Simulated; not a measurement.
# SrCo2As2 (I4/mmm): from the first guess to the electronic structure

What volume does SrCo2As2 (I4/mmm) take, and is it a metal or an insulator at this level? The pressure is brought towards zero step by step, and the electronic structure follows.

Method: DFT PBE, scalar-relativistic, plane waves, PAW.

Spin polarisation is switched off on purpose; where the compound carries moments, volume, stiffness and gap are then not the real material's.

3 further runs of the same task are left out: 3 that didn't finish.

**Experimental background.**

At room temperature, Rietveld refinement of laboratory powder data on crushed Sn-flux crystals gives a = 3.9471 ± 0.0004 Å, c = 11.801 ± 0.001 Å and an interlayer As–As distance of 3.333 ± 0.003 Å [1]. Synchrotron powder data in the same study give c = 11.773 ± 0.001 Å [1], so the real uncertainty in c is nearer 0.03 Å than the fitting errors. A self-flux crystal has a = 3.955 ± 0.003 Å and a shorter c than either powder refinement [3]. At 7 K, fits to two powder reflections give c = 11.79 ± 0.01 Å at ambient pressure and 11.38 ± 0.01 Å at 5.8 GPa, where the collapsed tetragonal phase first appears [2]. Linear compressibilities at 7 K, averaged over pressure, are 0.0011 ± 0.0003 GPa⁻¹ along a and 0.0057 ± 0.0005 GPa⁻¹ along c in the uncollapsed phase, against 0.0016 ± 0.0002 GPa⁻¹ along c in the collapsed one [2]. The first-order collapse sets in above about 6 GPa at 7 K, with coexistence up to about 18 GPa, and at or above about 6.8 GPa on compression at room temperature; the source finds the onset nearly independent of temperature [2]. These onsets need not equal the pressure at which the two enthalpies cross.

No long-range magnetic order is seen down to 1.3 K [1] or, by NMR on a Sn-flux crystal, down to 0.05 K [4]; the latter limit is also quoted, from a private communication, for a self-flux crystal [3]. The paramagnetic state nevertheless carries strong stripe-type antiferromagnetic correlations [1], which are argued to compete with in-plane ferromagnetism [4]. A static spin-polarised calculation omits these fluctuations and may therefore favour an ordered moment. The Curie–Weiss effective moment of 1.10 ± 0.06 μB per Co, fitted between 300 and 900 K and averaged over two treatments of the data [4], is not an ordered moment. Low-temperature heat capacity gives an electronic coefficient of 37.8 ± 0.1 mJ/mol K² and a Debye temperature of 251 ± 1 K for a Sn-flux crystal [1], but 49.2 ± 0.1 mJ/mol K² and 322 ± 1 K for a self-flux crystal [3]. The two crystals differ by far more than the fitting errors. Both electronic coefficients include many-body enhancement over the bare band value. The ⁷⁵As quadrupole frequency is 8.45 MHz at 1.6 K, against 10 MHz at 250 K [1], so the colder value is the better match for a ground-state field gradient. Photoemission at 90 K places the top of the zone-centre hole band about 400 meV below the Fermi level, a figure shared with CaCo₂As₂, and the bottom of the large electron pocket at X about 500 meV below it, a figure given jointly for several ACo₂As₂ compounds [5].

Sources

[1] "Crystallographic, Electronic, Thermal and Magnetic Properties of Single-Crystal SrCo2As2" (2013, arXiv:1306.5222)
[2] "Pressure-induced collapsed-tetragonal phase in SrCo2As2" (2015, arXiv:1510.00749)
[3] "Non-Fermi-liquid behaviors associated with a magnetic quantum-critical point in Sr(Co{1-x}Ni{x})2As2 single crystals" (2019, arXiv:1907.08238)
[4] "Competing magnetic phases and itinerant magnetic frustration in SrCo$_{2}$As$_{2}$" (2019, arXiv:1907.08718)
[5] "Electronic structure of $A$Co$_2$As$_2$ ($A=$ Ca, Sr, Ba, Eu) studied using angle-resolved photoemission spectroscopy and theoretical calculations" (2021, arXiv:2107.04961)

The values used for the comparison:

“Non-Fermi-liquid behaviors associated with a magnetic quantum-critical point in Sr(Co1-xNix)2As2 single crystals”, 2019, arxiv:1907.08238 reports, for a bulk crystal of SrCo2As2 at 300 K: lattice constant a 3.955 ± 0.003 Å.

“Pressure-induced collapsed-tetragonal phase in SrCo2As2”, 2015, arxiv:1510.00749 reports, for a powder of SrCo2As2 at 7 K: lattice constant c 11.79 ± 0.01 Å.

How close the calculation comes is told below.

**1. Starting point**

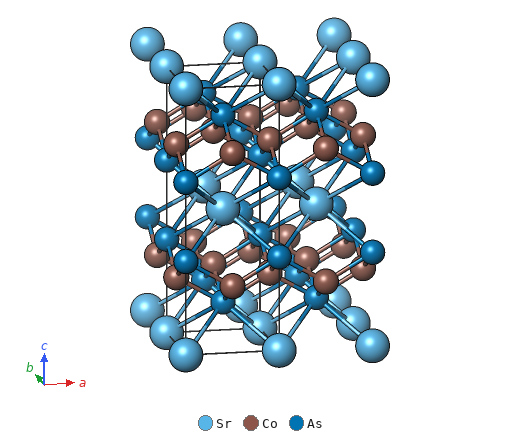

Start, viewed slightly off an axis; strontium blue, cobalt brown, arsenic blue. 2×2×1 cells are drawn. Atoms on the faces are drawn again on the opposite ones. The cell drawn here is the conventional one.

Coordinates:

```
CELL_PARAMETERS angstrom
-1.99076 1.99076 5.72436
1.99076 -1.99076 5.72436
1.99076 1.99076 -5.72436
ATOMIC_POSITIONS crystal
Sr 0.00000 0.00000 0.00000
Co 0.75000 0.25000 0.50000
Co 0.25000 0.75000 0.50000
As 0.35135 0.35135 0.00000
As 0.64865 0.64865 0.00000
```

**2. Full relaxation**

Contents of input.yaml:

```yaml
crystal:
  lattice:
    - [-1.9907572976, 1.9907572976, 5.7243631815]
    - [1.9907572976, -1.9907572976, 5.7243631815]
    - [1.9907572976, 1.9907572976, -5.7243631815]
  atoms:
    - { symbol: Sr, position: [0.0, 0.0, 0.0] }
    - { symbol: Co, position: [0.75, 0.25, 0.5] }
    - { symbol: Co, position: [0.25, 0.75, 0.5] }
    - { symbol: As, position: [0.35135471, 0.35135471, 0.0] }
    - { symbol: As, position: [0.64864529, 0.64864529, 0.0] }
basis:
  ecutwfc: 420
  ecutrho_ratio: 4
kpoints:
  mp_grid: { grid: [14, 14, 14] }
hamiltonian:
  xc: pbe
scf:
  occupations: { method: gaussian, width: 0.05 }
output:
  forces: true
  stress: true
  eigenvalues: true
relax:
  f_tol: 0.01
  max_steps: 60
  cell: { stress_tol: 0.04 }
```

Launch:

```console
> dft run input.yaml --threads 1 --pin off --max-ram 2560MiB --backend cpu --events-out ev --progress --plain --runs-dir out
```

What it wrote:

```text
Warning: RAYON_NUM_THREADS=1 ignored (pool sized by the plan → 1); use --threads N
basis.fft_grid_basis auto: the FFT boxes are laid along the combinations [[1, 0, 1], [0, 1, 1], [0, 0, 1]] of the cell's own vectors, 3.982, 3.982 and 6.379 Å long. The dense box has 27×27×45 points. Along the cell's own vectors, as sized, it would have 45×45×45, 2.78 times as many. Of the 16 symmetry operations that the crystal satisfies within crystal.symmetry.tolerance (time reversal apart; of a slab, those that keep its plane) the dense box along the cell's own vectors carries 16, and the one as laid loses 12 of those. basis.fft_grid_basis: typed keeps the cell's own vectors: state it where this run's energies or levels are differenced outside the engine with another run's, or held beside a run that keeps those vectors.
Engine: dft, x86_64-unknown-linux-gnu
Pseudopotentials: kind: paw
Pseudopotential: Sr, paw, valence charge 10, recommended cutoff 420 eV (normal), Sr.paw
Pseudopotential: Co, paw, valence charge 17, recommended cutoff 420 eV (normal), Co.paw
Pseudopotential: As, paw, valence charge 15, recommended cutoff 420 eV (normal), As.paw
Functional definition: PBE
  parameter kappa = 0.804
  parameter beta = 0.06672455060314922
  exchange = pbe_x(kappa = kappa, mu = beta*pi^2/3)
  correlation = pbe_c(beta = beta)
Crystal: 5 atoms, lattice volume = 90.745 Å³
Basis set: ecut = 420 eV, 1807 PW (Γ), FFT grids on a1+a3, a2+a3, a3, exchange–correlation on 54×54×90 points (8 copies of the dense FFT grid, shifted against one another)
Bands: 45, of which v1, the nominal top of the filled ones, is band 37 counted from 1 (36 counted from 0)
Symmetry: 16 space group operations
Space group: I4/mmm (ITA 139), of the structure as read, at distance tolerance 4.5e-5 Å
k-points: 244 of 2744
Non-local potential: Sr, projectors of the file, l = 0: 3, l = 1: 2, l = 2: 2
Non-local potential: Co, projectors of the file, l = 0: 3, l = 1: 2, l = 2: 3, l = 3: 1
Non-local potential: As, projectors of the file, l = 0: 2, l = 1: 2, l = 2: 3, l = 3: 1
PAW form: soft (Blöchl's): semilocal exchange-correlation on the pseudo side does not see the compensation charge
PAW one-centre angular grid: Sr, 110 points (default); XC on 64 Gauss nodes
PAW one-centre angular grid: Co, 590 points (default); XC on 64 Gauss nodes
PAW one-centre angular grid: As, 590 points (default); XC on 64 Gauss nodes
Initial density: superposition of atomic densities (neutral atoms: chi_scale 0, normalization atom), corrected by the library's trained network
Initial wavefunctions: pseudopotential atomic-orbital guess
Functional: x = pbe(κ = 0.804, μ = 0.2195149727645171), c = pbe(β = 0.06672455060314922)
SCF iter   1: F=—  HF=-23511.712783 eV  |F-HF|=—  |Δ(HF+E_count)|=         —  Δρ=5.64e-3  dr2=3.35e-2  ethr=1.77e-3  ⟨swp⟩=7.5  Hψ=47063  notcnv=0  defer=77
preconditioner: auto → Kerker (q_TF=auto, 2.637 Å⁻¹)  [metal: Δε(μ)=0.002 eV  Ē_g=9.004 eV  σ=0.050 eV  W_gap=0.02  n_scr=32 (ndim 8)  ℏωp=23.4 eV  f_vac=0.001  D(μ)=7.69/eV (n_scr^D=102)]
SCF iter   2: F=—  HF=-23511.717713 eV  |F-HF|=—  |Δ(HF+E_count)|=   4.93e-3  Δρ=1.33e-3  dr2=7.80e-4  ethr=4.52e-5  ⟨swp⟩=2.0  Hψ=15821  notcnv=0  defer=255
SCF iter   3: F=—  HF=-23511.717723 eV  |F-HF|=—  |Δ(HF+E_count)|=   9.75e-6  Δρ=6.04e-4  dr2=2.45e-4  ethr=1.05e-6  ⟨swp⟩=2.2  Hψ=15351  notcnv=0  defer=255
SCF iter   4: F=—  HF=-23511.717735 eV  |F-HF|=—  |Δ(HF+E_count)|=   1.14e-5  Δρ=2.38e-4  dr2=5.56e-5  ethr=3.31e-7  ⟨swp⟩=2.4  Hψ=18533  notcnv=0  defer=255
SCF iter   5: F=—  HF=-23511.717732 eV  |F-HF|=—  |Δ(HF+E_count)|=   2.29e-6  Δρ=8.69e-5  dr2=1.78e-5  ethr=7.51e-8  ⟨swp⟩=2.0  Hψ=17347  notcnv=0  defer=255
SCF iter   6: F=—  HF=-23511.717730 eV  |F-HF|=—  |Δ(HF+E_count)|=   1.92e-6  Δρ=7.87e-5  dr2=9.82e-6  ethr=2.41e-8  ⟨swp⟩=2.0  Hψ=17361  notcnv=0  defer=255
SCF iter   7: F=—  HF=-23511.717729 eV  |F-HF|=—  |Δ(HF+E_count)|=   1.12e-6  Δρ=3.40e-5  dr2=1.88e-6  ethr=1.33e-8  ⟨swp⟩=1.2  Hψ=10385  notcnv=0  defer=255
SCF iter   8: F=-23511.717729 eV  HF=-23511.717729 eV  |F-HF|=5.12e-8  |Δ(HF+E_count)|=   3.14e-7  Δρ=8.18e-6  dr2=7.46e-8  ethr=1.35e-10  ⟨swp⟩=9.6  Hψ=54340  notcnv=0
SCF 1 converged in 8 iterations: F = -23511.717729 eV  dr2 = 7.46e-8
relax step   1: F+E_penalty+E_count = -23511.71772888 eV  Δ(F+E_penalty+E_count) = +0.000e0 eV  max|allowed force component| = 5.839e-1 eV/Å  Δτ_max = 0.0000 Å  P = +1.783 GPa  Ω = 90.745 Å³  (8 SCF iters, dr2 threshold 1.00e-7 eV, accepted)
[... from here on, the SCF cycles and remarks between the steps are left out ...]
relax step   2: F+E_penalty+E_count = -23511.75510965 eV  Δ(F+E_penalty+E_count) = -3.738e-2 eV  max|allowed force component| = 2.435e-1 eV/Å  Δτ_max = 0.0342 Å  P = +0.829 GPa  Ω = 90.660 Å³  energy of the carried Pulay correction = +2.573e-5 eV  (8 SCF iters, dr2 threshold 5.00e-7 eV, accepted)
relax step   3: F+E_penalty+E_count = -23511.77889555 eV  Δ(F+E_penalty+E_count) = -2.379e-2 eV  max|allowed force component| = 1.552e-1 eV/Å  Δτ_max = 0.0327 Å  P = -0.803 GPa  Ω = 91.466 Å³  energy of the carried Pulay correction = -2.160e-4 eV  (8 SCF iters, dr2 threshold 5.00e-7 eV, accepted)
relax step   4: F+E_penalty+E_count = -23511.78264184 eV  Δ(F+E_penalty+E_count) = -3.746e-3 eV  max|allowed force component| = 4.692e-2 eV/Å  Δτ_max = 0.0046 Å  P = -0.144 GPa  Ω = 91.053 Å³  energy of the carried Pulay correction = -9.254e-5 eV  (7 SCF iters, dr2 threshold 5.00e-7 eV, accepted)
relax step   5: F+E_penalty+E_count = -23511.78299659 eV  Δ(F+E_penalty+E_count) = -3.547e-4 eV  max|allowed force component| = 1.592e-2 eV/Å  Δτ_max = 0.0052 Å  P = -0.050 GPa  Ω = 91.165 Å³  energy of the carried Pulay correction = -1.260e-4 eV  (7 SCF iters, dr2 threshold 1.38e-7 eV, accepted)
relax step   6: F+E_penalty+E_count = -23511.78308541 eV  Δ(F+E_penalty+E_count) = -8.882e-5 eV  max|allowed force component| = 1.626e-3 eV/Å  Δτ_max = 0.0022 Å  P = -0.000 GPa  Ω = 91.051 Å³  energy of the carried Pulay correction = -9.190e-5 eV  (6 SCF iters, dr2 threshold 1.58e-8 eV, accepted)
relax step   7: F+E_penalty+E_count = -23511.78475594 eV  Δ(F+E_penalty+E_count) = -1.671e-3 eV  max|allowed force component| = 2.169e-3 eV/Å  Δτ_max = 0.0000 Å  P = +0.053 GPa  Ω = 91.051 Å³  stress off target by 1.40e-1 GPa  SCF on the basis re-selected at this cell (its energy is not comparable with the rows above)  (9 SCF iters)
relax step   8: F+E_penalty+E_count = -23511.78485215 eV  Δ(F+E_penalty+E_count) = -9.620e-5 eV  max|allowed force component| = 4.222e-3 eV/Å  Δτ_max = 0.0004 Å  P = -0.010 GPa  Ω = 91.145 Å³  energy of the carried Pulay correction = -3.023e-5 eV  (7 SCF iters, dr2 threshold 4.89e-8 eV, accepted)
relax step   9: F+E_penalty+E_count = -23511.78488141 eV  Δ(F+E_penalty+E_count) = -2.926e-5 eV  max|allowed force component| = 4.222e-3 eV/Å  Δτ_max = 0.0000 Å  P = -0.010 GPa  Ω = 91.145 Å³  stress off target by 1.57e-2 GPa  SCF on the basis re-selected at this cell (its energy is not comparable with the rows above)  (8 SCF iters)
basis re-selected at this cell: Δ(F+E_penalty+E_count) = -2.926e-5 eV, ΔP = -0.000 GPa vs the last step (what re-selecting the basis moved, of the pressure what is left beyond the Pulay correction that the steps carried, after the strain that the cell walked since its last selection, with what the two solves' SCF thresholds leave and, on support functions, any second-order correction that the steps lacked; it is no measure of the basis error at this ecutwfc). This SCF's stress stands 1.57e-2 GPa from its target on what of the cell is left free (relax.cell.stress_tol is 4.00e-2 GPa) and its largest allowed force component is 4.22e-3 eV/Å (relax.f_tol is 1.00e-2 eV/Å): within both
SCF converged after 8 iterations
Free energy (F): -23511.784881 eV
Harris-Foulkes:  -23511.784881 eV  (|F-HF|=3.64e-12)
Internal energy: -23511.777356 eV  (E = F + TS)
E sigma→0 (E₀):  -23511.781119 eV
Entropy (-TS):   -0.007525 eV (-1.505 meV/atom)
Fermi energy:    12.998416 eV
--- Per-component energies (eV) ---
  E_band       = -1122.256266
  E_kinetic    = 1364.584691
  E_local      = -13209.268079  (includes V_loc(G=0)·N_el)
  E_nonlocal   = -221.620531
  E_hartree    = 6121.899970
  E_xc         = -651.278029
  E_vxc        = -733.228924  (∫ρ·V_xc dr)
  E_paw        = -9402.511951  (= ΣΔE_a)
  E_vpaw       = -566.523601  (= ΣTr[D̂ρ^β])
  E_aug_tail   = 0.000199  (compensation charges beyond the density's cutoff)
  E_ewald      = -7513.583626
  E_smearing   = -0.007525  (= −TS)
  E_closure    = -0.000000  (closes the sum)
  Σ components = -23511.784881   (vs F -23511.784881, Δ=0.00e0)
--- Forces (eV/Å), atoms counted from 1 ---
  atom   1  Sr     0.00000000     0.00000000     0.00000000
  atom   2  Co     0.00000000     0.00000000     0.00000000
  atom   3  Co    -0.00000000     0.00000000     0.00000000
  atom   4  As     0.00000000     0.00000000    -0.00422234
  atom   5  As     0.00000000     0.00000000     0.00422234
  max |Σ_I F_I| component: 1.36e-18 eV/Å
--- Stress (GPa, compression-positive) ---
       -0.015717       0.000000      -0.000000
       -0.000000      -0.015717      -0.000000
        0.000000       0.000000       0.001623
  P = ⅓ Tr σ = -0.0099 GPa (-0.099 kbar)
--- Band table (eV; the first three rows and the last of 244) ---
  k-point 0: bands = ["-81.9218", "-81.9110", "-45.3105", "-45.3105", "-45.2517", "-45.2517", "-45.1447", "-45.1320", "-22.7141", "-22.7141", "-22.7140", "-22.7140", "-22.7100", "-22.7080", "-22.7027", "-22.6997", "-22.6981", "-22.6966", "-22.6156", "-4.6965", "-4.5841", "-4.5841", "0.1151", "2.0091", "7.1598", "9.0304", "9.3228", "9.3228", "10.1061", "10.1061", "10.1346", "11.5372", "11.6217", "12.1604", "12.3418", "12.3418", "12.7676", "13.7058", "14.9899", "14.9899", "15.5992", "15.6027", "17.3359", "17.4172", "17.4619"]
[... 3 lines left out ...]
--- Relaxed structure (7 steps of the walk, 7 accepted, 2 SCFs on fresh bases) ---
  F+E_penalty+E_count = -23511.78488141 eV   max|allowed force component| = 4.222e-3 eV/Å   (the final SCF, on the basis selected at the relaxed cell)
  cell:  # Å, volume = 91.1453 Å³
    - [-1.9371965219082148, 1.9371965219082148, 6.0719333634958135]
    - [1.9371965219082148, -1.9371965219082148, 6.0719333634958135]
    - [1.9371965219082148, 1.9371965219082148, -6.0719333634958135]
  atoms:
    - { symbol: Sr, position: [1.8182530573005087e-19, 1.8182530573005073e-19, -1.519932390659811e-34] }
    - { symbol: Co, position: [0.75, 0.25, 0.5] }
    - { symbol: Co, position: [0.25, 0.75, 0.5] }
    - { symbol: As, position: [0.3564919143941919, 0.3564919143941919, -5.308298056585309e-35] }
    - { symbol: As, position: [0.6435080856058082, 0.6435080856058082, -1.3357447285283665e-34] }
```

Run time: 24 min. Hardware: 1 thread of AMD EPYC, shared host; peak memory 0.98 GiB.

The steps of the relaxation:

| step | energy from step 1 (meV/atom) | largest force component (eV/Å) | pressure (GPa) | volume (Å³/atom) |
| --- | --- | --- | --- | --- |
| 1 | 0.0 | 0.584 | 1.78 | 18.149 |
| 2 | -7.5 | 0.244 | 0.83 | 18.132 |
| 3 | -12.2 | 0.155 | -0.80 | 18.293 |
| 4 | -13.0 | 0.047 | -0.14 | 18.211 |
| 5 | -13.1 | 0.016 | -0.05 | 18.233 |
| 6 | -13.1 | 0.002 | 0.00 | 18.210 |
| 7 | -13.4 | 0.002 | 0.05 | 18.210 |
| 8 | -13.4 | 0.004 | -0.01 | 18.229 |
| 9 | -13.4 | 0.004 | -0.01 | 18.229 |

Step 1 is the start. Step 7 repeats a cell on a basis chosen anew, so the energy can jump there without a move. Step 9 repeats the geometry before it on a plane-wave basis chosen anew for the final cell, which leaves the energy as it was. The run keeps the 16 symmetry operations that it found, so it can't reach a distortion that breaks them.

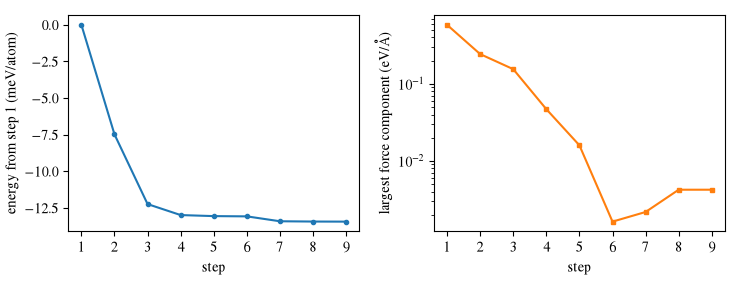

Energy (left) and largest force (right) by step.

This gives: volume 18.229 Å³/atom, pressure -0.01 GPa, a metal on this mesh.

**3. The cell, before and after**

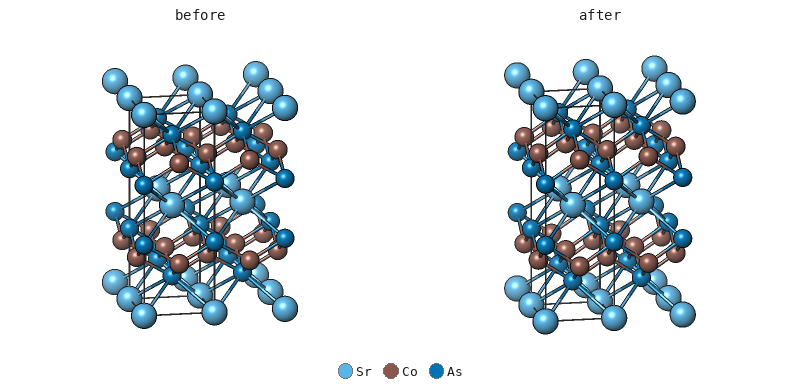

The structure before (left) and after (right), at one scale. Drawn in the start's conventional cell.

How the cell compares, before and after:

| cell as typed | before | after | change |
| --- | --- | --- | --- |
| a (Å) | 6.379 | 6.661 | +4.4 % |
| b (Å) | 6.379 | 6.661 | +4.4 % |
| c (Å) | 6.379 | 6.661 | +4.4 % |
| α (°) | 143.63 | 146.19 | +2.55° |
| β (°) | 143.63 | 146.19 | +2.55° |
| γ (°) | 52.38 | 48.57 | -3.81° |
| volume (Å³/atom) | 18.149 | 18.229 | +0.4 % |
| shortest distance (Å) | 2.304 | 2.329 | +1.1 % |
| space group | I4/mmm | I4/mmm | same |

(Continued in part 2 of 2.)
